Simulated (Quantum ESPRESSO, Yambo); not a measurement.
# A GW chain in Yambo: SnTe (Fm-3m), part 3 of 3

How does a plane-wave GW calculation on SnTe (Fm-3m) run from the first input to the gap?

Quantum ESPRESSO 7.5 and Yambo 5.3.0; PBE and many-body steps on it, plane waves. Known limits of the many-body steps: not at the basis limit; model gap, bands may invert with spin-orbit coupling; no spin-orbit coupling; coarse k mesh.

So far. Step 3 (Bands along the symmetry lines): The gap is 0.093 eV, as in the run before at this level. Step 4 (Empty states on the mesh, 4×4×4 mesh, 165 bands): On this mesh the gap is 0.093 eV.

The database entry behind the starting cell differs from later determinations by our own check (about 0.3 % short), so it need not match the best structure at ambient conditions.

## Step 6: Screening and self-energy, 4×4×4 mesh, 165 bands, screening to 163.3 eV

G0W0 replaces the xc potential by the self-energy, built once from these orbitals. Only a window of levels is corrected, while the sums run over the empty bands that the input names.

This step: G0W0 on PBE, plane waves, norm-conserving pseudopotentials.

The input, gw1.in:

```
HF_and_locXC
gw0
dyson
ppa
em1d
rim_cut
RandQpts= 1000000
RandGvec= 1 RL
EXXRLvcs= 88 Ry
VXCRLvcs= 352 Ry
Chimod= "HARTREE"
% BndsRnXp
 1 | 165 |
%
NGsBlkXp= 12 Ry
% LongDrXp
 1 | 1 | 1 |
%
% GbndRnge
 1 | 165 |
%
DysSolver= "n"
ExtendOut
PPAPntXp= 27.21138 eV
% QPkrange
 3 | 3 | 22 | 25 |
 1 | 1 | 22 | 25 |
%
```

Started as:

```sh
> OMP_NUM_THREADS=1 mpirun -n 4 yambo -F gw1.in -J gw1 -C gw1 > gw1.log
```

The program printed:

```text
 Yambo, version 5.3.0

 [02] CORE Variables Setup
 =========================

  [... cell, symmetries and grids as in the set-up ...]

  [02.05] Energies & Occupations
  ==============================

  [X] === General ===
  [X] Electronic Temperature                        :  0.000000  0.000000 [eV K]
  [X] Bosonic    Temperature                        :  0.000000  0.000000 [eV K]
  [X] Finite Temperature mode                       : no
  [X] El. density                                   :  0.73527E+24 [cm-3]
  [X] Fermi Level                                   :  11.48335 [eV]

  [X] === Gaps and Widths ===
  [X] Conduction Band Min                           :  0.093469 [eV]
  [X] Valence Band Max                              :  0.000000 [eV]
  [X] Filled Bands                                  :  23
  [X] Empty Bands                                   :   24  165
  [X] Direct Gap                                    :  0.093469 [eV]
  [X] Direct Gap localized at k                     :  3
  [X] Indirect Gap                                  :  0.093469 [eV]
  [X] Indirect Gap between kpts                     :  3  3
  [X] Last valence band width                       :  3.754438 [eV]
  [X] 1st conduction band width                     :  3.246796 [eV]

 [03] Transferred momenta grid and indexing
 ==========================================

 IBZ Q-points                                      :   8
 BZ  Q-points                                      :   64

 K/Q-points units:
 rlu = crystal or reduced units; cc = cartesian coordinates; iku = interal k-units

 Q [1]          [rlu]:  0.000000  0.000000  0.000000
 Q [2]          [rlu]:  0.78548E-18  0.78548E-18  0.25000
 Q [3]          [rlu]: -0.15710E-17 -0.15710E-17 -0.50000
 Q [4]          [rlu]:  0.24960E-17  0.25000      0.25000
 Q [5]          [rlu]:  0.87758E-16  0.25000      0.50000
 Q [6]          [rlu]: -0.15710E-17  0.25000     -0.25000
 Q [7]          [rlu]: -0.49919E-17 -0.50000     -0.50000
 Q [8]          [rlu]:  0.250000 -0.500000 -0.250000

 [04] Coloumb potential Random Integration (RIM)
 ===============================================

  [04.01] RIM initialization
  ==========================

  * Diagonal components only detected *

  8 x (sBL volume)        :  0.073441 [a.u.]
  sBZ random points       :  1000000
  Points outside the sBZ  :   7987327
  RL volume               :  0.587530 [a.u.]
  Integrated volume       :  0.588462 [a.u.]

  [04.02] RIM integrals
  =====================

  Gamma point sphere radius             :  0.075962 [a.u.]
  Points outside the sphere             :   799513
  [Int_sBZ(q=0) 1/q^2]*(Vol_sBZ)^(-1/3) =:  7.764325
                                 should be <:  7.795600

  Summary of Coulomb integrals for non-metallic bands |Q|[au] RIM/Bare

  Q [1] 0.100000E-4 0.995988 * Q [2] 0.228467 1.065884
  Q [4] 0.263811 1.064776 * Q [6] 0.373085 1.027759
  Q [5] 0.437481 1.020378 * Q [3] 0.456934 1.018308
  Q [7] 0.527622 1.014848 * Q [8] 0.589900 1.011804

 [05] Dipoles
 ============

  [05.01] Setup: observables and procedures
  =========================================

 [06] Dynamic Dielectric Matrix (PPA)
 ====================================

 [WR./gw1//ndb.pp]---------------------------------------------------------------
  Brillouin Zone Q/K grids (IBZ/BZ)                :    8   64    8   64
  RL vectors                                       :   7119 [WF]
  Coulomb cutoff potential                         : none
  Electronic Temperature                           :  0.000000 [K]
  Bosonic    Temperature                           :  0.000000 [K]
  PPA    diel. fun.  energies                      : Perdew, Burke & Ernzerhof(X)+Perdew, Burke & Ernzerhof(C)
  wavefunctions                                    : Perdew, Burke & Ernzerhof(X)+Perdew, Burke & Ernzerhof(C)
  Global Gauge                                     : length
  X matrix size                                    :   331
  X band range                                     :    1  165
  X e/h energy range                               : -1.000000 -1.000000 [eV]
  X Time ordering                                  : R
  X Hxc Kernel                                     : HARTREE
  X Drude frequency                                :  0.000000  0.000000
  X poles                                          :  100.0000 [o/o]
  RL vectors in the sum                            :   7119
  [r,Vnl] included                                 : yes
  Field direction                                  :  0.577350E-5  0.577350E-5  0.577350E-5
  BZ energy Double Grid                            : no
  BZ energy DbGd points                            : 0
  BZ Q point size factor                           : -1.000000
  X Optical Averaged directions                    : none

 [07] Local Exchange-Correlation + Non-Local Fock
 ================================================

 [VXC] Plane waves :   47183
 [EXS] Plane waves :   5985

 QP @ state[ 1 ] K range:  1  1
 QP @ state[ 1 ] b range:  22  25
 QP @ state[ 2 ] K range:  3  3
 QP @ state[ 2 ] b range:  22  25

 [xc] Functional : Perdew, Burke & Ernzerhof(X)+Perdew, Burke & Ernzerhof(C)
 [xc] LIBXC used to calculate xc functional
  PP Number of Atomic Species                      :  2
  NLCC RL compoments                               :   47183
  PP Number of Atomic Species                      :  2
  NLCC RL compoments                               :   47183

 [xc] E_xc :  -38.22813 [Ha]
      E_xc :  -76.45627 [Ry]

  Local XC kind (lXC) : Perdew, Burke & Ernzerhof(X)+Perdew, Burke & Ernzerhof(C)
  Non-Local XC kind (nlXC) : Hartree-Fock

  Corrections @ K [1] :  [eV]
 <22|nlXC|22> = -14.29186  0.40439E-17 <22|lXC|22> = -12.44775  0.38153E-19
 <23|nlXC|23> = -14.29177  0.15624E-16 <23|lXC|23> = -12.44775 -0.75527E-15
 <24|nlXC|24> = -7.136022  0.13702E-17 <24|lXC|24> = -11.81318 -0.58970E-16
 <25|nlXC|25> = -7.136206  0.40659E-17 <25|lXC|25> = -11.81318 -0.18882E-15

  Corrections @ K [3] :  [eV]
 <22|nlXC|22> = -14.32859  0.11456E-16 <22|lXC|22> = -12.65401 -0.35400E-16
 <23|nlXC|23> = -9.801042 -0.32489E-17 <23|lXC|23> = -10.69261 -0.14160E-15
 <24|nlXC|24> = -10.79424  0.25985E-18 <24|lXC|24> = -13.05654  0.11807E-15
 <25|nlXC|25> = -7.843475 -0.23816E-17 <25|lXC|25> = -10.89102 -0.94398E-16

 [08] Dyson equation: Newton solver
 ==================================

  [08.01] G0W0 (W PPA)
  ====================

  [  GW  ] Bands range     :    1  165
  [GW/PPA] G damping       :  0.100000 [eV]

  QP @ state[ 1 ] K range:  1  1
  QP @ state[ 1 ] b range:  22  25
  QP @ state[ 2 ] K range:  3  3
  QP @ state[ 2 ] b range:  22  25

   Sc/G bands                                       :    1  165
   Sc/G damping                                     :  0.100000 ev
   Sc bands terminator                              : no
   Sx RL components                                 :   5985

   QP @ state[ 1 ] K range                          :  1  1
   QP @ state[ 1 ] b range                          :  22  25
   QP @ state[ 2 ] K range                          :  3  3
   QP @ state[ 2 ] b range                          :  22  25
   GF energies kind                                 : Perdew, Burke & Ernzerhof(X)+Perdew, Burke & Ernzerhof(C)
   GF WF`s kind                                     : Perdew, Burke & Ernzerhof(X)+Perdew, Burke & Ernzerhof(C)
   Xs energies kind                                 : Perdew, Burke & Ernzerhof(X)+Perdew, Burke & Ernzerhof(C)
   Xs WF`s kind                                     : Perdew, Burke & Ernzerhof(X)+Perdew, Burke & Ernzerhof(C)

 [11] Game Over & Game summary
```

This step gave:

```
G0W0 gap on the points computed              : 0.1565 eV
starting gap on the mesh                     : 0.09347 eV
k of the valence top                         : 0, 0, -0.5
k of the conduction bottom                   : 0, 0, -0.5
least direct G0W0 gap on the computed points : 0.1565 eV
Z at the valence top                         : 0.7915
Z at the conduction bottom                   : 0.7857
```

The gap on the mesh goes from 0.09 eV to 0.16 eV, a correction of +0.06 eV.

Limits: finite bands, cutoff and mesh; model gap, bands may invert with spin-orbit coupling; no spin-orbit coupling; coarse k mesh. v1 is the top filled band, c1 the lowest empty one. Levels before and after the correction, in eV, zero at the valence-band top of each column:

|  | conduction bottom | valence top |
| --- | --- | --- |
| Kohn-Sham | 0.09 | 0.00 |
| G0W0 | 0.16 | 0.00 |

|  | level | energy (eV) |
| --- | --- | --- |
| Kohn-Sham | (0 0 -0.5) v2 | -1.821 |
| Kohn-Sham | (0 0 -0.5) v1 | 0.000 |
| Kohn-Sham | (0 0 -0.5) c1 | 0.093 |
| Kohn-Sham | (0 0 -0.5) c2 | 0.357 |
| G0W0 | (0 0 -0.5) v2 | -2.008 |
| G0W0 | (0 0 -0.5) v1 | 0.000 |
| G0W0 | (0 0 -0.5) c1 | 0.156 |
| G0W0 | (0 0 -0.5) c2 | 0.332 |

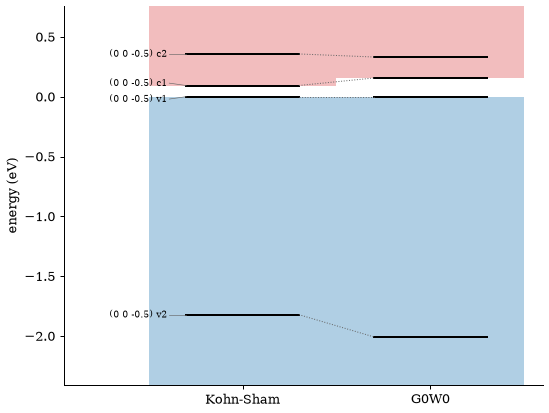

Levels before and after the correction. Shaded: valence and conduction bands.

## Step 7: Where the time went

Times are wall times on the hardware named with each run, good to a factor of about two.

| step | time | memory (GiB) |
| --- | --- | --- |
| ground state | 13 s | 0.37 |
| bands along the symmetry lines | 8.4 s | 0.3 |
| empty states on the mesh | 20 s | 0.56 |

## Step 8: Summary of results

- PBE gap: 0.09 eV, direct
- G0W0 gap on the mesh: 0.16 eV
- GW settings: 4×4×4 mesh, 165 bands, screening to 163.3 eV, Godby-Needs plasmon pole
- known limits: not at the basis limit; model gap, bands may invert with spin-orbit coupling; no spin-orbit coupling; coarse k mesh

G0W0 moves the gap on the mesh from 0.09 eV to 0.16 eV (+0.06 eV), with Z of 0.79 and 0.79 at the edges. Only 2 of the mesh's irreducible points were corrected, so a valley elsewhere could overtake. The dearest step here is «screening and self-energy». Bands and cutoff are finite, so the gap is not at the basis limit. The miss can reach some tenths of an eV and take either sign; the mesh is an error of its own. In the G0W0 run levels were corrected at 2 k points alone, so a gap called «on the mesh» is the least over those, and an edge elsewhere would be missed. The 4×4×4 mesh is coarse for this cell, which bears on the long-range parts of exchange and screening. With atoms this heavy and so narrow a gap, spin-orbit coupling can invert the bands. These scalar-relativistic gaps are then model values, not to be set against experiment, and a spin-orbit change taken from DFT can't simply be added.

[Paths, hosts, dates, memory and timing lines, banners, echoed tables and standing remarks are left out of the program output.]

[Logs are printed without paths, hosts, clocks, repeated set-up lines and the standing remarks that a program may print on its own settings, such as how far it seeks lower states.]

[Runs of the session that timed out or met a known fault of the program may be left out.]

[Hosts, paths, dates, database ids (printed as entryN), source tags and the programs' standing remarks are cut or masked in the printed files.]
